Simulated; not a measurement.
## Sn_Si (+1) in a 108-atom cell of SiC (P6_3mc)

Wanted: the geometry of Sn_Si at charge +1 in SiC (P6_3mc), and the states that it brings. We take a cell of 108 host atoms with 1 Si taken out and 1 Sn put in.

Program: an electronic-structure code. Level of theory: plane-wave PAW DFT, r2SCAN; relaxation and single points of a defect supercell at fixed charge in a uniform background. Results are calculated unless marked as measured.

## Step 1: The structure

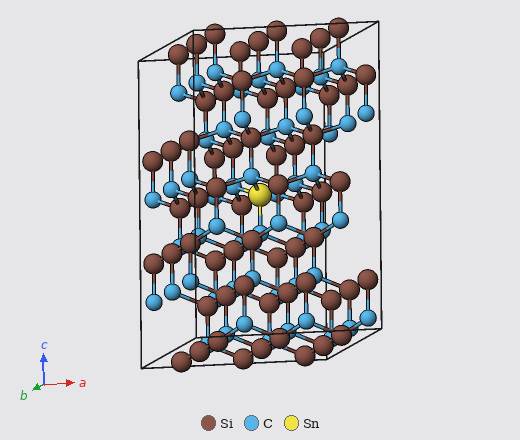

Start, viewed slightly off an axis; silicon brown, carbon blue, tin yellow. Some periodic images of atoms are drawn too.

The cell holds 108 atoms: 53 Si, 54 C and 1 Sn. Its edges and angles: a = 9.236 Å, b = 9.236 Å, c = 15.108 Å, α = 90.0°, β = 90.0°, γ = 120.0°. It derives from SiC (space group P6_3mc). Nearest the centre at fractional (0.667, 0.667, 0.500): Sn101 at 0.00 Å, C71 at 1.89 Å, C107 at 1.89 Å, C59 at 1.89 Å, C104 at 1.89 Å, Si77 at 3.08 Å, Si53 at 3.08 Å, Si5 at 3.08 Å. The cell carries charge +1.

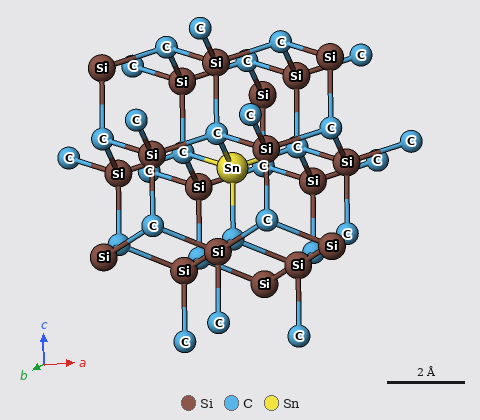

The atoms within 5 Å of the centre.

Screening for the image-charge correction: ε∞ = (7.09, 7.09, 7.35), ε0 = (10.43, 10.43, 10.95), computed on the host (DFPT, PBEsol, on the r2SCAN cell), and a cell off the functional's own equilibrium shifts the ionic part.

The cell's shortest repeat is 9.2 Å.

The run is spin-polarised, with the moment locked to 1 μB.

## Step 2: Relaxation, r2SCAN

Each atom starts 0.05 Å or so off its site in a random direction: a symmetric start keeps its symmetry, and would miss off-centre moves and Jahn–Teller distortions. Forces are taken at one point at (¼, ¼, ¼). The cell holds 1 electron fewer than the neutral one, with a uniform background that keeps it neutral on the whole. The electron count is odd, so at least one spin is unpaired; this run locks the moment at 1 μB.

qp1_M1.relax/input.yaml reads:

```yaml
crystal:
  lattice:
    - [9.23599493, 0.0, 0.0]
    - [-4.61799746, 7.99860624, 0.0]
    - [0.0, 0.0, 15.1078644]
  atoms:
    - { symbol: Si, position: [0.11111111, 0.22222222, 0.8329854] }
    - { symbol: Si, position: [0.22222222, 0.11111111, 0.3329854] }
[... 2 atom lines left out ...]
    - { symbol: Si, position: [0.0, 0.0, 0.49972248] }
[... 2 atom lines left out ...]
    - { symbol: C, position: [0.0, 0.0, 0.37436694] }
[... 2 atom lines left out ...]
    - { symbol: C, position: [0.22222222, 0.11111111, 0.54152848] }
[... 2 atom lines left out ...]
    - { symbol: Si, position: [0.22222222, 0.44444444, 0.3329854] }
    - { symbol: Si, position: [0.22222222, 0.44444444, 0.66650102] }
[... 7 atom lines left out ...]
    - { symbol: C, position: [0.22222222, 0.44444444, 0.54152848] }
[... 5 atom lines left out ...]
    - { symbol: Si, position: [0.0, 0.66666667, 0.49972248] }
[... 2 atom lines left out ...]
    - { symbol: C, position: [0.0, 0.66666667, 0.37436694] }
    - { symbol: C, position: [0.11111111, 0.88888889, 0.70799668] }
[... 1 atom line left out ...]
    - { symbol: C, position: [0.22222222, 0.77777778, 0.54152848] }
[... 5 atom lines left out ...]
    - { symbol: Si, position: [0.33333333, 0.0, 0.49972248] }
[... 3 atom lines left out ...]
    - { symbol: C, position: [0.44444444, 0.22222222, 0.70799668] }
[... 1 atom line left out ...]
    - { symbol: C, position: [0.55555556, 0.11111111, 0.54152848] }
[... 2 atom lines left out ...]
    - { symbol: Si, position: [0.55555556, 0.44444444, 0.3329854] }
    - { symbol: Si, position: [0.55555556, 0.44444444, 0.66650102] }
[... 1 atom line left out ...]
    - { symbol: Si, position: [0.33333333, 0.33333333, 0.49972248] }
[... 2 atom lines left out ...]
    - { symbol: C, position: [0.33333333, 0.33333333, 0.37436694] }
    - { symbol: C, position: [0.44444444, 0.55555556, 0.70799668] }
    - { symbol: C, position: [0.55555556, 0.44444444, 0.20799668] }
    - { symbol: C, position: [0.55555556, 0.44444444, 0.54152848] }
[... 2 atom lines left out ...]
    - { symbol: Si, position: [0.55555556, 0.77777778, 0.3329854] }
    - { symbol: Si, position: [0.55555556, 0.77777778, 0.66650102] }
[... 1 atom line left out ...]
    - { symbol: Si, position: [0.33333333, 0.66666667, 0.49972248] }
[... 2 atom lines left out ...]
    - { symbol: C, position: [0.33333333, 0.66666667, 0.37436694] }
    - { symbol: C, position: [0.44444444, 0.88888889, 0.70799668] }
    - { symbol: C, position: [0.55555556, 0.77777778, 0.20799668] }
    - { symbol: C, position: [0.55555556, 0.77777778, 0.54152848] }
[... 2 atom lines left out ...]
    - { symbol: Si, position: [0.88888889, 0.11111111, 0.3329854] }
    - { symbol: Si, position: [0.88888889, 0.11111111, 0.66650102] }
[... 1 atom line left out ...]
    - { symbol: Si, position: [0.66666667, 0.0, 0.49972248] }
[... 2 atom lines left out ...]
    - { symbol: C, position: [0.66666667, 0.0, 0.37436694] }
[... 2 atom lines left out ...]
    - { symbol: C, position: [0.88888889, 0.11111111, 0.54152848] }
[... 2 atom lines left out ...]
    - { symbol: Si, position: [0.88888889, 0.44444444, 0.3329854] }
    - { symbol: Si, position: [0.88888889, 0.44444444, 0.66650102] }
[... 1 atom line left out ...]
    - { symbol: Si, position: [0.66666667, 0.33333333, 0.49972248] }
[... 2 atom lines left out ...]
    - { symbol: C, position: [0.66666667, 0.33333333, 0.37436694] }
    - { symbol: C, position: [0.77777778, 0.55555556, 0.70799668] }
[... 1 atom line left out ...]
    - { symbol: C, position: [0.88888889, 0.44444444, 0.54152848] }
[... 2 atom lines left out ...]
    - { symbol: Si, position: [0.88888889, 0.77777778, 0.3329854] }
    - { symbol: Si, position: [0.88888889, 0.77777778, 0.66650102] }
[... 1 atom line left out ...]
    - { symbol: Sn, position: [0.66666667, 0.66666667, 0.49972248] }
[... 2 atom lines left out ...]
    - { symbol: C, position: [0.66666667, 0.66666667, 0.37436694] }
    - { symbol: C, position: [0.77777778, 0.88888889, 0.70799668] }
    - { symbol: C, position: [0.88888889, 0.77777778, 0.20799668] }
    - { symbol: C, position: [0.88888889, 0.77777778, 0.54152848] }
    - { symbol: C, position: [0.77777778, 0.88888889, 0.04152848] }
  host:
    repeats: [3, 3, 1]
    atoms:
      - { symbol: Si, position: [0.33333333, 0.66666667, 0.8329854] }
      - { symbol: Si, position: [0.66666667, 0.33333333, 0.3329854] }
      # ... 10 more atoms of the perfect host
total_charge: 1
basis:
  ecutwfc: 500
  xc_grid: 2
hamiltonian:
  xc: r2scan
  pseudopotentials: { kind: paw, paw: { folder: soft_1 } }
kpoints:
  mp_grid: { grid: [1, 1, 1], shift: [0.25, 0.25, 0.25] }
magnetization:
  spin_polarized: true
  initial_magnetization: 1
  spin_locking: { lock_magnetization: hard }
scf:
  occupations: { method: fixed }
  max_iter: 80
output:
  forces: true
  charged_corrections:
    epsilon: [7.09, 7.09, 7.35]
    static_epsilon: [10.43, 10.43, 10.95]
    defect_position: [0.666667, 0.666667, 0.499722]
relax:
  f_tol: 0.02
  max_steps: 80
  random_displacement: { amplitude: 0.05, seed: 6514 }
checkpoint:
  write: "../qp1_M1.relax.run"
  compress: false
  write_wavefunctions: true
  write_every: 100000
```

On the command line:

```console
> dft run input.yaml --threads 4 --pin off --max-ram 15073MiB --backend cpu --events-out ev --progress --plain --runs-dir out
```

Numbers of over 12 decimals in the logs are rounded to 6 here.

Log:

```text
[... repeated set-up lines and file paths are left out, and long positions are rounded to six places ...]
Warning: This run holds its total moment fixed (magnetization.spin_locking.lock_magnetization: hard) and mixes its density by anderson or broyden (scf.mixing.algorithm, typed or taken by auto). [...]
Engine: dft, aarch64-unknown-linux-gnu
Pseudopotentials: kind: paw
Pseudopotential: Si, paw, valence charge 4, recommended cutoff 500 eV (meta_gga), soft_1/Si.paw
Pseudopotential: C, paw, valence charge 4, recommended cutoff 500 eV (meta_gga), soft_1/C.paw
Pseudopotential: Sn, paw, valence charge 14, recommended cutoff 500 eV (meta_gga), soft_1/Sn.paw
Functional definition: r2SCAN
  parameter k0 = 0.174
  parameter k1 = 0.065
  parameter a1 = 4.9479
  exchange = r2scan_x(k0 = k0, k1 = k1, a1 = a1)
  correlation = r2scan_c
Crystal: 108 atoms, lattice volume = 1116.095 Å³
Basis set: ecut = 500 eV, 28399 PW (Γ), exchange–correlation on 144×144×240 points (8 copies of the dense FFT grid, shifted against one another)
Bands: 329, of which v1, the nominal top of the filled ones, is band 221 counted from 1 (220 counted from 0)
Symmetry: 1 space group operations
k-points: 1
Non-local potential: Si, projectors of the file, l = 0: 2, l = 1: 2, l = 2: 1
Non-local potential: C, projectors of the file, l = 0: 2, l = 1: 2, l = 2: 1
Non-local potential: Sn, projectors of the file, l = 0: 2, l = 1: 2, l = 2: 2, l = 3: 1
PAW form: soft (Blöchl's): semilocal exchange-correlation on the pseudo side does not see the compensation charge
PAW frozen core: Si, regenerated for the run's functional (the file was generated under x = pbe(κ = 0.804, μ = 0.219515), c = pbe(β = 0.066725))
PAW frozen core: C, regenerated for the run's functional (the file was generated under x = pbe(κ = 0.804, μ = 0.219515), c = pbe(β = 0.066725))
PAW frozen core: Sn, regenerated for the run's functional (the file was generated under x = pbe(κ = 0.804, μ = 0.219515), c = pbe(β = 0.066725))
PAW one-centre angular grid: Si, 302 points (default); XC on 160 Gauss nodes
PAW one-centre angular grid: C, 302 points (default); XC on 219 of its mesh's 2255 points in the sphere
PAW one-centre angular grid: Sn, 590 points (default); XC on 160 Gauss nodes
Initial density: superposition of atomic densities (chi_scale 0.1, normalization cell)
Starting moments: Σ|m| = 1 μB on 108 of 108 sites
Initial wavefunctions: pseudopotential atomic-orbital guess
Functional: x = r2scan, c = r2scan; τ floored in thin density (d = 2e-4 eV/Å³)
SCF iter   1: F=—  HF=-53610.884073 eV  |F-HF|=—  |Δ(HF+E_count)|=         —  Δρ=7.30e-2 (↑7.30e-2 ↓7.22e-2)  dr2=2.92e2  dr2_τ=7.57e0  dr2_m=8.48e-3  M=1.000 μB ∫|m|=1.003 μB  β_m=1.20  ethr=3.10e-3  ⟨swp⟩=5.0  Hψ=2240  notcnv=0  defer=210
preconditioner: auto → Resta (q_TF=auto, 2.337 Å⁻¹)  ε∞=3.8  [insulator: Δε(μ)=0.105 eV  Ē_g=14.032 eV  n_scr=244 (ndim 8)  ℏωp=23.3 eV  f_vac=0.000  ε∞_Penn≈3.8]
spin=Collinear: Resta preconditioning applied to the charge; magnetization (m = ρ↑ − ρ↓) channel mixes plain (no charge-response kernel on spin).
SCF iter   2: F=—  HF=-53552.646047 eV  |F-HF|=—  |Δ(HF+E_count)|=    5.82e1  Δρ=4.22e-2 (↑4.22e-2 ↓4.20e-2)  dr2=9.47e1  dr2_τ=4.00e-1  dr2_m=1.22e-3  M=1.000 μB ∫|m|=1.174 μB  β_m=1.20  ethr=3.10e-3  ⟨swp⟩=3.0  Hψ=1119  notcnv=0  defer=212  κ⁻¹=1.0e0(r=1)
SCF iter   3: F=—  HF=-53534.925848 eV  |F-HF|=—  |Δ(HF+E_count)|=    1.77e1  Δρ=1.58e-2 (↑1.58e-2 ↓1.58e-2)  dr2=7.74e0  dr2_τ=3.52e-2  dr2_m=7.06e-4  M=1.000 μB ∫|m|=1.256 μB  β_m=1.20  ethr=3.10e-3  ⟨swp⟩=3.0  Hψ=899  notcnv=0  defer=212  κ⁻¹=6.1e-2(r=2)
SCF iter   4: F=—  HF=-53535.682646 eV  |F-HF|=—  |Δ(HF+E_count)|=   7.57e-1  Δρ=1.05e-2 (↑1.05e-2 ↓1.04e-2)  dr2=2.75e0  dr2_τ=1.50e-2  dr2_m=2.12e-4  M=1.000 μB ∫|m|=1.213 μB  β_m=1.20  ethr=1.75e-3  ⟨swp⟩=2.5  Hψ=1003  notcnv=0  defer=212  κ⁻¹=3.4e-3(r=3)
SCF iter   5: F=—  HF=-53536.145706 eV  |F-HF|=—  |Δ(HF+E_count)|=   4.63e-1  Δρ=1.17e-3 (↑1.17e-3 ↓1.16e-3)  dr2=4.54e-2  dr2_τ=8.45e-4  dr2_m=4.39e-4  M=1.000 μB ∫|m|=1.168 μB  β_m=1.20  ethr=6.24e-4  ⟨swp⟩=3.0  Hψ=898  notcnv=0  defer=212  κ⁻¹=1.1e-4(r=4)
SCF iter   6: F=—  HF=-53536.152915 eV  |F-HF|=—  |Δ(HF+E_count)|=   7.21e-3  Δρ=6.77e-4 (↑6.75e-4 ↓6.77e-4)  dr2=1.34e-2  dr2_τ=9.43e-5  dr2_m=2.91e-5  M=1.000 μB ∫|m|=1.190 μB  β_m=1.20  ethr=1.03e-5  ⟨swp⟩=2.0  Hψ=741  notcnv=0  defer=213  κ⁻¹=3.1e-5(r=5)
SCF iter   7: F=—  HF=-53536.154509 eV  |F-HF|=—  |Δ(HF+E_count)|=   1.59e-3  Δρ=4.47e-4 (↑4.47e-4 ↓4.47e-4)  dr2=4.80e-3  dr2_τ=3.65e-5  dr2_m=4.08e-6  M=1.000 μB ∫|m|=1.193 μB  β_m=1.20  ethr=3.04e-6  ⟨swp⟩=3.0  Hψ=896  notcnv=0  defer=213  κ⁻¹=1.0e-5(r=6)
SCF iter   8: F=—  HF=-53536.155833 eV  |F-HF|=—  |Δ(HF+E_count)|=   1.32e-3  Δρ=1.00e-4 (↑9.72e-5 ↓1.00e-4)  dr2=3.52e-4  dr2_τ=2.32e-6  dr2_m=9.69e-6  M=1.000 μB ∫|m|=1.192 μB  β_m=1.20  ethr=1.09e-6  ⟨swp⟩=2.5  Hψ=1043  notcnv=0  defer=213  κ⁻¹=9.6e-7(r=7)
SCF iter   9: F=—  HF=-53536.155946 eV  |F-HF|=—  |Δ(HF+E_count)|=   1.13e-4  Δρ=4.38e-5 (↑4.27e-5 ↓4.38e-5)  dr2=7.12e-5  dr2_τ=5.15e-7  dr2_m=6.34e-7  M=1.000 μB ∫|m|=1.192 μB  β_m=1.20  ethr=7.98e-8  ⟨swp⟩=2.0  Hψ=888  notcnv=0  defer=213  κ⁻¹=4.4e-7(r=8)
[...]
relax step   5: F+E_penalty+E_count = -53542.10473784 eV  Δ(F+E_penalty+E_count) = -3.929e-4 eV  max|allowed force component| = 1.028e-2 eV/Å  Δτ_max = 0.0019 Å  (7 SCF iters, accepted)
NSCF: frozen V_eff on 1 k-points
the band table was solved once a step of the walk had ended and its energy, with any forces and stress, was formed, with the checks that follow a solve (3491 applications of the Hamiltonian). They found nothing against the state; [...]
iter 1 solved again at ethr=6.77e-12 eV; its pass at ethr=3.10e-3 eV (dr2=2.98e-8 eV) is discarded
SCF iter   1: F=—  HF=-53542.104738 eV  |F-HF|=—  |Δ(HF+E_count)|=         —  Δρ=9.63e-7 (↑9.16e-7 ↓9.63e-7)  dr2=2.97e-8  dr2_τ=1.88e-10  dr2_m=4.14e-10  M=1.000 μB ∫|m|=1.191 μB  β_m=1.20  ethr=6.77e-12  ⟨swp⟩=1.0  Hψ=1830  notcnv=0
SCF iter   2: F=-53542.104738 eV  HF=-53542.104738 eV  |F-HF|=5.05e-9  |Δ(HF+E_count)|=   4.81e-9  Δρ=6.82e-7 (↑6.74e-7 ↓6.82e-7)  dr2=1.43e-8  dr2_τ=7.99e-11  dr2_m=3.07e-11  M=1.000 μB ∫|m|=1.191 μB  ethr=6.74e-12  ⟨swp⟩=3.0  Hψ=1143  notcnv=0
SCF 6 converged in 2 iterations: F = -53542.104738 eV  dr2 = 1.43e-8
NSCF: frozen V_eff on 1 k-points
the band table was solved once a step of the walk had ended and its energy, with any forces and stress, was formed, with the checks that follow a solve (2126 applications of the Hamiltonian). They found nothing against the state; [...]
SCF converged after 2 iterations
Stability not checked: this state was not tested for a lower state beside it, because the mixer in use, unlike msr1, does not test its closes by its own steps (another_mixer; see scf.mixing.algorithm and scf.lower_state_search)
Magnetization: 1.0000 μB (221.0000 up, 220.0000 down)
Absolute magnetization: 1.1958 μB (∫|ρ↑−ρ↓|, with the PAW one-centre terms)
Spin contamination: 0.0007 ħ² per cell (⟨S²⟩ above its minimum at these occupations)
Per-site moments (μB) at R_I (Å): [(0.000303822, 0.775870), (0.000350359, 0.775994), (0.000297173, 0.776819), [... 105 left out ...]
Free energy (F): -53542.104738 eV
Harris-Foulkes:  -53542.104738 eV  (|F-HF|=5.05e-9)
Internal energy: -53542.104738 eV  (E = F + TS)
E sigma→0 (E₀):  -53542.104738 eV
Fermi energy:    9.277540 (↑ 9.277540, ↓ 9.196898) eV
--- Per-component energies (eV) ---
  E_band       = 1308.642498
  E_kinetic    = 7330.860611
  E_local      = -6575.118667  (includes V_loc(G=0)·N_el)
  E_nonlocal   = 2504.876363
  E_hartree    = 2487.778337
  E_xc         = -5533.633232
  E_vxc        = -6386.158423  (∫ρ·V_xc dr)
  E_paw        = -37353.043054  (= ΣΔE_a)
  E_vpaw       = -839.921111  (= ΣTr[D̂ρ^β])
  E_aug_tail   = 0.000886  (compensation charges beyond the density's cutoff)
  E_vtau       = 298.546883  (kinetic-family band-sum trace: ∫τ·v_τ [+ j·A + Jᵃ·Aᵃ] dr)
  E_ewald      = -16399.172560
  E_core_change = -4.653423  (= ΣΔE_core)
  E_smearing   = -0.000000  (= −TS)
  E_closure    = 0.000000  (closes the sum)
  E_deformation_potential = 18.252410  (in the stress; not in F)
  Σ components = -53542.104738   (vs F -53542.104738, Δ=0.00e0)
--- Forces (eV/Å), atoms counted from 1 ---
  atom   1  Si    -0.00042174     0.00018896    -0.00010466
  atom   2  Si     0.00082193     0.00265483    -0.00071895
  [... 2 atoms left out ...]
  atom   5  Si     0.00180938    -0.00235947     0.00200452
  [... 47 atoms left out ...]
  atom  53  Si     0.00121744     0.00177101    -0.00105145
  [... 5 atoms left out ...]
  atom  59  C     -0.00115608     0.00099317     0.00284627
  [... 5 atoms left out ...]
  atom  65  Si     0.00210039     0.00080070    -0.00168638
  [... 5 atoms left out ...]
  atom  71  C     -0.00463464     0.00087417     0.00074693
  [... 5 atoms left out ...]
  atom  77  Si     0.00381675    -0.00036132     0.00094534
  [... 11 atoms left out ...]
  atom  89  Si     0.00055626    -0.00066845    -0.00090693
  [... 11 atoms left out ...]
  atom 101  Sn     0.00671518    -0.00063203    -0.00357419
  [... 2 atoms left out ...]
  atom 104  C     -0.00011289     0.00006302     0.00959655
  [... 2 atoms left out ...]
  atom 107  C     -0.00292201     0.00061939    -0.00083997
  [... 1 atom left out ...]
  max |Σ_I F_I| component: 7.26e-2 eV/Å
--- Charged-cell corrections in eV (Makov–Payne, q = +1.000 e, ε = [10.430, 10.430, 10.950]) ---
  F (periodic)     = -53542.104738  (uncorrected; the corrections below are reported, never added to it)
  E_corr1          = +0.166523  (monopole, q²α_M/2ε̄L, of the cell on which ε is isotropic)
  F Makov-Payne    = -53541.938215  (F + E_corr1; no measured alignment; for a localised charge, not one spread in a band: unchecked)
  no potential alignment in this run, which stands beside a crystal: run the host's input off dft write-host-input, and read the two finished runs by dft place-levels (neither reads a slab, a wire or a sheet, whose cell leaves a vacuum)
--- Band table (eV) ---
  k-point 0 ↑: bands = ["-11.7599", "-11.7474", "-11.7448", "-11.5741", [... 321 left out ...] "18.2691", "18.3031", "18.3370", "18.3667"]
  k-point 0 ↓: bands = ["-11.7526", "-11.7461", "-11.7378", "-11.5720", [... 321 left out ...] "18.2801", "18.3134", "18.3479", "18.3778"]
--- Relaxed structure (5 steps of the walk, 5 accepted, 0 SCFs on fresh bases) ---
  F+E_penalty+E_count = -53542.10473784 eV   max|allowed force component| = 1.028e-2 eV/Å
  atoms:
    - { symbol: Si, position: [0.112445, 0.221529, 0.833570] }
    - { symbol: Si, position: [0.222069, 0.112315, 0.333069] }
    [... 2 atoms left out ...]
    - { symbol: Si, position: [0.003554, 0.003774, 0.500413] }
    [... 47 atoms left out ...]
    - { symbol: Si, position: [0.330079, 0.330218, 0.500463] }
    [... 5 atoms left out ...]
    - { symbol: C, position: [0.543262, 0.423123, 0.546452] }
    [... 5 atoms left out ...]
    - { symbol: Si, position: [0.330188, 0.668397, 0.500455] }
    [... 5 atoms left out ...]
    - { symbol: C, position: [0.544428, 0.789450, 0.546460] }
    [... 5 atoms left out ...]
    - { symbol: Si, position: [0.665165, 0.003611, 0.500487] }
    [... 11 atoms left out ...]
    - { symbol: Si, position: [0.664719, 0.330175, 0.500507] }
    [... 11 atoms left out ...]
    - { symbol: Sn, position: [0.666730, 0.667040, 0.499712] }
    [... 2 atoms left out ...]
    - { symbol: C, position: [0.666157, 0.668361, 0.361275] }
    [... 2 atoms left out ...]
    - { symbol: C, position: [0.911021, 0.790717, 0.546472] }
    [... 1 atom left out ...]
```

The job ended after 6.8 min (4 threads of Arm Neoverse V1, shared host; peak memory 5.4 GiB).

The steps of the relaxation:

| step | energy less that of the first step (eV) | largest force component (eV/Å) |
| --- | --- | --- |
| 1 | 0.0000 | 5.8715 |
| 2 | -4.8636 | 1.2417 |
| 3 | -5.9404 | 0.1861 |
| 4 | -5.9484 | 0.0347 |
| 5 | -5.9488 | 0.0103 |

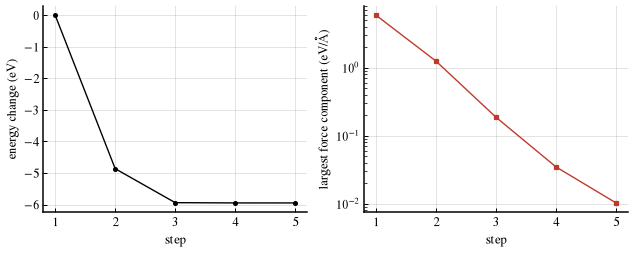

Energy and largest force along the relaxation.

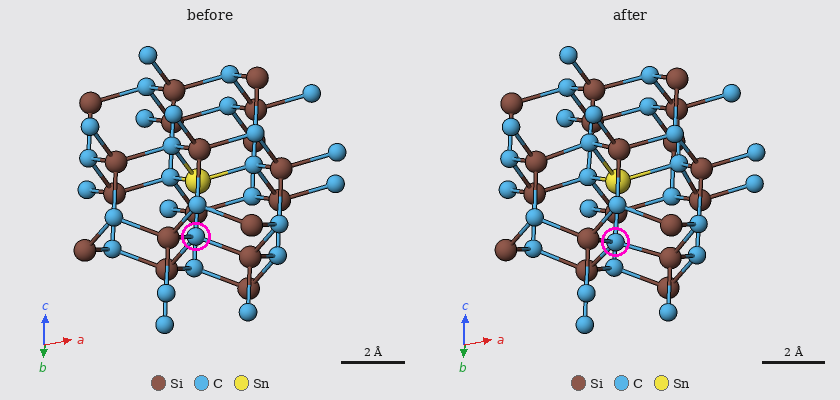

Before and after: the atoms that start within 5 Å of the centre. C104, which moves most, is ringed if it is among them.

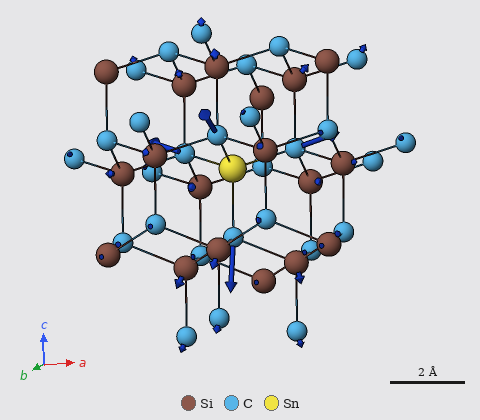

Displacements in the relaxation from the typed sites near the centre, exaggerated, the mean shift taken out; the longest in the cell stands for 0.21 Å.

The atoms that moved most (Å, from the sites as typed, ahead of the random displacement, the mean shift of all atoms taken out):

| atom | dx | dy | dz | length |
| --- | --- | --- | --- | --- |
| C104 | -0.015 | 0.012 | -0.204 | 0.205 |
| C71 | -0.159 | 0.091 | 0.068 | 0.196 |
| C107 | 0.142 | 0.102 | 0.068 | 0.187 |
| C59 | -0.018 | -0.172 | 0.068 | 0.186 |
| Si62 | -0.030 | 0.020 | -0.048 | 0.060 |
| Si98 | 0.006 | 0.022 | -0.049 | 0.054 |
| Si50 | -0.013 | -0.012 | -0.050 | 0.053 |
| Si51 | 0.002 | -0.034 | 0.037 | 0.051 |

The largest force component ends at 0.0103 eV/Å, within the tolerance of 0.02 eV/Å. The energy fell by 5.95 eV, counted from the randomly displaced start.

Neighbours of Sn101 at the end:

| atom | distance (Å) |
| --- | --- |
| C59 | 2.075 |
| C107 | 2.078 |
| C71 | 2.081 |
| C104 | 2.092 |
| Si89 | 3.102 |
| Si29 | 3.102 |
| Si53 | 3.110 |
| Si5 | 3.111 |
| Si65 | 3.115 |
| Si77 | 3.116 |
| Si50 | 3.126 |
| Si63 | 3.128 |
| Si98 | 3.129 |
| Si62 | 3.136 |
| Si51 | 3.140 |
| Si99 | 3.140 |

[end of part 1 of 2]

[Logs are printed without paths, hosts, clocks, repeated set-up lines and the standing remarks that a program may print on its own settings, such as how far it seeks lower states.]

[Hosts, paths, dates, database ids (printed as entryN), source tags and the programs' standing remarks are cut or masked in the printed files.]

[A defect's name tells the site on which it was built; relaxed atoms can leave that site.]

[For some hosts the program warned that the k-mesh of the response run may be too coarse for force constants and the static dielectric constant; such warnings are not shown here.]
